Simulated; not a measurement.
## PtSe2: single-point calculation

PtSe2 (slab, 6 atoms in the cell), computed with DFT, PBE, dispersion d3bj, plane waves, PAW, no spin polarisation.

The structure derives from an entry of the Crystallography Open Database.

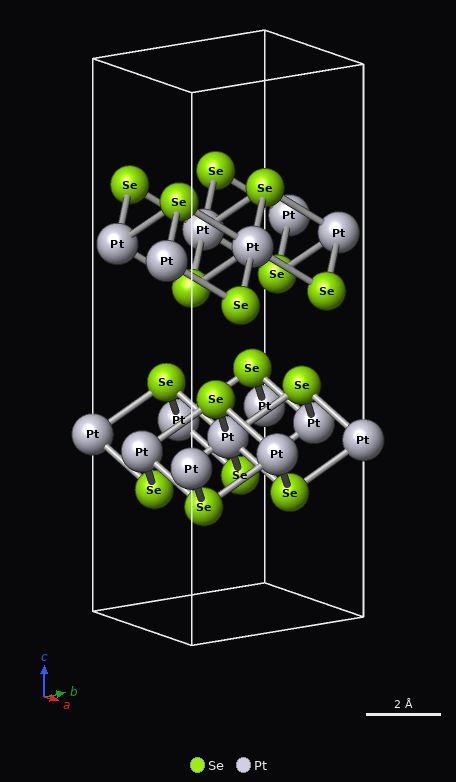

**Figure 1.** The input geometry (ball-and-stick view of the 2 × 2 repeat of the cell, with the vacuum cut short, seen slightly off an axis). An atom can appear more than once, as a periodic image. Near neighbours in the periodic cell (some may lie outside the picture): Se has 3 Pt at 2.51 to 2.52 Å; Pt has 6 Se at 2.51 to 2.52 Å.

**The input**
```yaml
crystal:
  lattice:
    - [3.7068661496, 0.0, 0.0]
    - [-1.8534330748, 3.210240254, 0.0]
    - [0.0, 0.0, 43.197713335]
  atoms:
    - { symbol: Se, position: [0.6666666666, 0.3333333333, 0.4063479264] }
    - { symbol: Pt, position: [-0.0007738246, -0.0015476493, 0.4371097134] }
    - { symbol: Se, position: [0.3327502939, 0.6655005878, 0.4675988196] }
    - { symbol: Se, position: [0.8333333333, 0.6666666667, 0.5324016385] }
    - { symbol: Pt, position: [0.4998050102, -0.0003899795, 0.5628900485] }
    - { symbol: Se, position: [0.1672514399, 0.3345028798, 0.5936518536] }
  periodic: [true, true, false]
basis:
  ecutwfc: 420
kpoints:
  mp_grid: { grid: [12, 12, 1] }
hamiltonian:
  xc: pbe
  dispersion: d3bj
scf:
  occupations: { method: gaussian, width: 0.02 }
  convergence: { dr2_threshold: 1.0e-05 }
output:
  forces: true
  eigenvalues: true
  stress: true
```

Run on 2 threads of Arm Neoverse N1, 24 GiB of memory available, shared host.

Run as:
```bash
dft run input.yaml --threads 2 --pin off --max-ram 5120MiB --backend cpu --events-out ev --progress --plain --runs-dir out
```

**Log**
```
Warning: scf.convergence.dr2_threshold = 1e-5 eV is looser than this run's default, which is 1e-7 eV or tighter. The error in the forces grows as the threshold's square root, so leave the key out unless less accurate forces are enough
Warning: output.stress: scf.convergence.dr2_threshold = 1e-5 eV is looser than the 6e-10 eV advised for a printed stress (1e-10 eV for each atom of the cell: 6). What an SCF threshold leaves in a stress goes as its square root, and in the free energy as the threshold itself, and one threshold admits the most on a small cell: of the crystals measured, under no hybrid functional and no lock of the moments, on runs that ended without the residual-converged pass, on stresses that held no estimate of that error, the worst erred by over 100 MPa in a component at 1e-7 eV an atom and by under 5 at 1e-10. Set scf.convergence.dr2_threshold to 6e-10 eV or tighter. The threshold is an SCF's pass mark: one that does not reach it within its budget of iterations ends unconverged, or closes short of it on a stop that the run arms, and scf.convergence.dr2_threshold's page says what that costs each kind of run
Engine: dft, aarch64-unknown-linux-gnu
Pseudopotentials: kind: paw
Pseudopotential: Se, paw, valence charge 16, recommended cutoff 420 eV (normal), Se.paw
Pseudopotential: Pt, paw, valence charge 18, recommended cutoff 420 eV (normal), Pt.paw
Functional definition: PBE
  parameter kappa = 0.804
  parameter beta = 0.06672455060314922
  exchange = pbe_x(kappa = kappa, mu = beta*pi^2/3)
  correlation = pbe_c(beta = beta)
Crystal: 6 atoms, lattice volume = 514.050 Å³
Basis set: ecut = 420 eV, 10081 PW (Γ), exchange–correlation on 50×50×600 points (8 copies of the dense FFT grid, shifted against one another)
Bands: 60, of which v1, the nominal top of the filled ones, is band 50 counted from 1 (49 counted from 0)
Symmetry: 2 space group operations
Space group: Cm (ITA 8), of the structure as read, at distance tolerance 8.0e-5 Å
k-points: 43 of 144 (time reversal used)
Non-local potential: Se, projectors of the file, l = 0: 2, l = 1: 2, l = 2: 3, l = 3: 1
Non-local potential: Pt, projectors of the file, l = 0: 3, l = 1: 2, l = 2: 2, l = 3: 1
PAW form: soft (Blöchl's): semilocal exchange-correlation on the pseudo side does not see the compensation charge
PAW one-centre angular grid: Se, 590 points (default); XC on 64 Gauss nodes
PAW one-centre angular grid: Pt, 590 points (default); XC on 64 Gauss nodes
Initial density: superposition of atomic densities (neutral atoms: chi_scale 0, normalization atom), corrected by the library's trained network
Initial wavefunctions: pseudopotential atomic-orbital guess
Functional: x = pbe(κ = 0.804, μ = 0.2195149727645171), c = pbe(β = 0.06672455060314922)
SCF iter   1: F=—  HF=-46926.851524 eV  |F-HF|=—  |Δ(HF+E_count)|=         —  Δρ=1.55e-3  dr2=1.31e-2  ethr=1.77e-3  ⟨swp⟩=14.3  Hψ=14835  notcnv=0  defer=10
preconditioner: auto → Resta (q_TF=auto, 2.077 Å⁻¹)  ε∞=2.3  [insulator: Δε(μ)=0.456 eV  Ē_g=9.524 eV  σ=0.020 eV  W_gap=1.00  n_scr=82 (ndim 8)  ℏωp=10.9 eV  f_vac=0.735  D(μ)=0.00/eV (n_scr^D=0)  ε∞_Penn≈2.3  vacuum switching on, ρ_ref=6.6e-3 e/Å³]
SCF iter   2: F=—  HF=-46926.843156 eV  |F-HF|=—  |Δ(HF+E_count)|=   8.37e-3  Δρ=1.00e-3  dr2=1.98e-2  ethr=1.31e-5  ⟨swp⟩=4.2  Hψ=6909  notcnv=0  defer=258
SCF iter   3: F=—  HF=-46926.842062 eV  |F-HF|=—  |Δ(HF+E_count)|=   1.09e-3  Δρ=5.56e-4  dr2=7.12e-3  ethr=1.31e-5  ⟨swp⟩=2.8  Hψ=3324  notcnv=0  defer=258
SCF iter   4: F=—  HF=-46926.841870 eV  |F-HF|=—  |Δ(HF+E_count)|=   1.92e-4  Δρ=4.05e-4  dr2=1.06e-3  ethr=7.12e-6  ⟨swp⟩=2.8  Hψ=3413  notcnv=0  defer=258
SCF iter   5: F=—  HF=-46926.841889 eV  |F-HF|=—  |Δ(HF+E_count)|=   1.83e-5  Δρ=1.42e-4  dr2=1.22e-4  ethr=1.06e-6  ⟨swp⟩=2.6  Hψ=3344  notcnv=0  defer=258
SCF iter   6: F=—  HF=-46926.841927 eV  |F-HF|=—  |Δ(HF+E_count)|=   3.84e-5  Δρ=6.85e-5  dr2=3.24e-4  ethr=1.22e-7  ⟨swp⟩=3.0  Hψ=3916  notcnv=0  defer=258  recentre
iter 7 met the thresholds in force, and the SCF goes on: an eigenvalue changes by 30.37 meV, over its tolerance of 11.00 meV (output.eigenvalues, Limitations)
SCF iter   7: F=-46926.841911 eV  HF=-46926.841913 eV  |F-HF|=1.75e-6  |Δ(HF+E_count)|=   1.40e-5  Δρ=2.62e-5  dr2=7.44e-6  ethr=1.00e-8  ⟨swp⟩=20.4  Hψ=16375  notcnv=0
SCF iter   8: F=-46926.841916 eV  HF=-46926.841916 eV  |F-HF|=1.38e-7  |Δ(HF+E_count)|=   3.11e-6  Δρ=6.89e-6  dr2=6.69e-7  ethr=7.44e-9  ⟨swp⟩=8.7  Hψ=10255  notcnv=0
SCF 1 converged in 8 iterations: F = -46926.841916 eV  dr2 = 6.69e-7
  greatest PAW one-centre occupation: 1.000 electrons in one spin orbital (limit 2), on the Pt atom at site 4 (counted from 0), in its partial waves of l = 0
SCF converged after 8 iterations
an eigenvalue changed by more than its tolerance at an iteration that met the thresholds in force, so the SCF went on 1 time: the last check found none over its tolerance
Free energy (F): -46926.841916 eV
Harris-Foulkes:  -46926.841916 eV  (|F-HF|=1.38e-7)
Internal energy: -46926.841916 eV  (E = F + TS)
E sigma→0 (E₀):  -46926.841916 eV
Fermi energy:    -4.770013 eV
--- Per-component energies (eV) ---
  E_band       = -3697.955992
  E_kinetic    = 1747.924689
  E_local      = -576898.686115  (includes V_loc(G=0)·N_el)
  E_nonlocal   = -1981.596145
  E_hartree    = 287069.247929
  E_xc         = -940.346830
  E_vxc        = -998.339285  (∫ρ·V_xc dr)
  E_paw        = -26555.476963  (= ΣΔE_a)
  E_vpaw       = 293.934708  (= ΣTr[D̂ρ^β])
  E_aug_tail   = -0.001960  (compensation charges beyond the density's cutoff)
  E_ewald      = 270634.305030
  E_disp       = -2.211552  (pairwise vdW)
  E_smearing   = -0.000000  (= −TS)
  E_closure    = 0.000000  (closes the sum)
  Σ components = -46926.841916   (vs F -46926.841916, Δ=0.00e0)
--- Forces (eV/Å), atoms counted from 1 ---
  atom   1  Se     0.00000000     0.00100691    -0.00124095
  atom   2  Pt    -0.00000000    -0.00262989     0.00794010
  atom   3  Se    -0.00000000     0.00115598    -0.00974352
  atom   4  Se    -0.00000000     0.00190835     0.00977500
  atom   5  Pt    -0.00000000    -0.00250042    -0.00800715
  atom   6  Se     0.00000000     0.00107869     0.00133668
  max |Σ_I F_I| component: 6.02e-5 eV/Å
--- 2D stress c σ (N/m, compression-positive) ---
        0.957198      -0.000000       0.000000
       -0.000000       0.111835       0.000000
        0.000000       0.000000       0.000000
  P = ½ c Tr σ = 0.5345 N/m
--- Band table (eV; the first three rows and the last of 43) ---
  k-point 0: bands = ["-104.1203", "-104.1201", "-58.3481", "-58.3478", "-58.3424", "-58.3421", "-58.2989", "-58.2987", "-53.1175", "-53.1174", "-53.1171", "-53.1169", "-53.0994", "-53.0976", "-53.0940", "-53.0934", "-53.0875", "-53.0868", "-53.0256", "-53.0254", "-53.0252", "-53.0250", "-52.9946", "-52.9942", "-52.9926", "-52.9922", "-52.9813", "-52.9809", "-19.8834", "-19.6663", "-18.1690", "-17.8159", "-11.2593", "-10.7970", "-10.7884", "-10.7760", "-10.7572", "-10.5305", "-8.5519", "-8.5513", "-8.5487", "-8.5446", "-7.3251", "-6.9040", "-6.7158", "-5.8892", "-5.7670", "-5.6627", "-5.5596", "-5.3617", "-2.9547", "-2.8010", "-2.6603", "-2.5217", "-1.0274 (-1.0274°)", "-0.7121 (-0.7123°)", "-0.3222 (-0.3227°)", "-0.1042 (-0.1047°)", "0.0815", "0.3294"]
  k-point 1: bands = ["-104.1203", "-104.1201", "-58.3487", "-58.3485", "-58.3426", "-58.3423", "-58.2989", "-58.2987", "-53.1175", "-53.1174", "-53.1171", "-53.1169", "-53.0994", "-53.0976", "-53.0940", "-53.0934", "-53.0875", "-53.0868", "-53.0256", "-53.0253", "-53.0252", "-53.0249", "-52.9946", "-52.9942", "-52.9926", "-52.9922", "-52.9813", "-52.9809", "-19.8092", "-19.5905", "-18.1662", "-17.8243", "-11.2037", "-10.8039", "-10.7898", "-10.7526", "-10.7112", "-10.4408", "-8.6639", "-8.6509", "-8.6122", "-8.5980", "-7.4116", "-7.1554", "-6.7164", "-5.8789", "-5.8487", "-5.8316", "-5.5575", "-5.0931", "-3.3302", "-3.1192", "-3.0678", "-2.6378", "-0.7527 (-0.7528°)", "-0.5416 (-0.5419°)", "0.0909 (0.0843°?)", "0.2380", "0.4371", "0.4645"]
  k-point 2: bands = ["-104.1203", "-104.1200", "-58.3507", "-58.3505", "-58.3431", "-58.3428", "-58.2988", "-58.2985", "-53.1175", "-53.1173", "-53.1171", "-53.1168", "-53.0993", "-53.0975", "-53.0940", "-53.0934", "-53.0874", "-53.0867", "-53.0256", "-53.0253", "-53.0252", "-53.0249", "-52.9947", "-52.9943", "-52.9926", "-52.9922", "-52.9813", "-52.9808", "-19.5964", "-19.3728", "-18.1595", "-17.8483", "-11.1071", "-10.7804", "-10.7468", "-10.6358", "-10.5895", "-10.2268", "-9.0818", "-9.0232", "-8.7353", "-8.7066", "-7.7460", "-7.6364", "-6.5564", "-5.9713", "-5.9331", "-5.8893", "-5.6343", "-5.0490", "-4.2199", "-3.7247", "-3.2772", "-2.8453", "-0.2395 (-0.2398°)", "-0.1620 (-0.1626°)", "0.3948 (0.3947°?)", "0.6294", "0.7880", "0.8390"]
  k-point 42: bands = ["-104.1201", "-104.1199", "-58.3529", "-58.3527", "-58.3511", "-58.3508", "-58.2982", "-58.2980", "-53.1174", "-53.1171", "-53.1170", "-53.1166", "-53.0989", "-53.0984", "-53.0937", "-53.0933", "-53.0871", "-53.0867", "-53.0255", "-53.0252", "-53.0251", "-53.0248", "-52.9945", "-52.9941", "-52.9927", "-52.9923", "-52.9810", "-52.9806", "-18.4020", "-18.3235", "-18.0706", "-18.0524", "-11.2437", "-11.0893", "-10.7009", "-10.4774", "-10.1823", "-10.0676", "-9.5412", "-9.4024", "-9.3488", "-9.1847", "-7.9679", "-7.8835", "-7.8828", "-7.5491", "-7.0853", "-6.9935", "-6.1410", "-6.1253", "-4.3748", "-4.1186", "-3.4522", "-3.2686", "0.3134", "0.5236", "1.4232 (1.4232°)", "1.6285 (1.6285°)", "2.5408", "2.6870"]
  ° read free of the cell's end (the report's vacuum.weakly_bound_levels)
  °? not known for the slab's own: over its row's bound_up_to_ev there, or no deeper under its free states than its continued_xc_part_ev in size
```

**Summary**

```csv
quantity,value
outcome,converged
electrons treated,100
free energy,−46926.8419 eV
Fermi energy,−4.770 eV
gap on the k-point mesh,0.44 eV
largest force (length of the vector),0.010 eV/Å
wall time,2.5 min (CPU time 5 min)
peak memory,1.3 GiB
```

**Remarks**

Settings chosen away from the usual ones: scf.convergence.dr2_threshold set to 1e-05. These settings are looser than, or depart from, a standard set-up, so the numbers are not reference values for this system. The program warns: the SCF threshold is loose for the printed forces; the SCF threshold is looser than advised for the printed stress. So coarse a mesh can miss the band edges, so the true gap of this method can be much smaller, or zero. Spin–orbit coupling is left out, which matters for Pt.
